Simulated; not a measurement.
# CH₃Cl: projected density of states

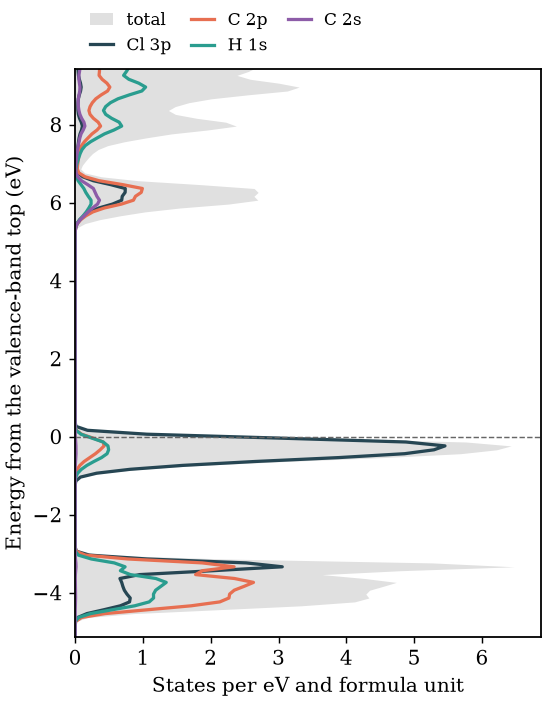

CH₃Cl, orthorhombic, space group Cmc2₁ (No. 36), with a = 6.501 Å, b = 5.121 Å and c = 7.652 Å. A PBEsol calculation by the program (a plane-wave cutoff of 420 eV and 6 × 6 × 4 k-points); the density of states was taken on 10 × 10 × 6 k-points. The curves are smoothed (Gaussian, σ = 0.1 eV). Zero is the top of the valence band.

At the top of the valence band, within 1 eV of its edge, the states are mainly Cl 3p (85 %). A gap of 5.4 eV follows; the lowest empty states (up to 1.5 eV above the edge) are a mix of C 2p (33 %), Cl 3p (26 %) and C 2s (13 %). Two groups of filled states stand apart in the plot, 2.2 eV from each other: 4 electrons per formula unit between −0.9 and 0.0 eV (Cl 3p leads) and 6 electrons per formula unit between −4.5 and −3.1 eV (C 2p leads).

PBEsol as a rule gives too small a gap. Whether CH₃Cl takes this structure at room conditions isn't tested here.

Measured cost: 42 s on 2 threads of Arm Neoverse V2, shared host (SCF, bands and DOS, PBEsol, H3CCl, 10 atoms, k-mesh 6×6×4, cutoff 420 eV, dense mesh 10×10×6).
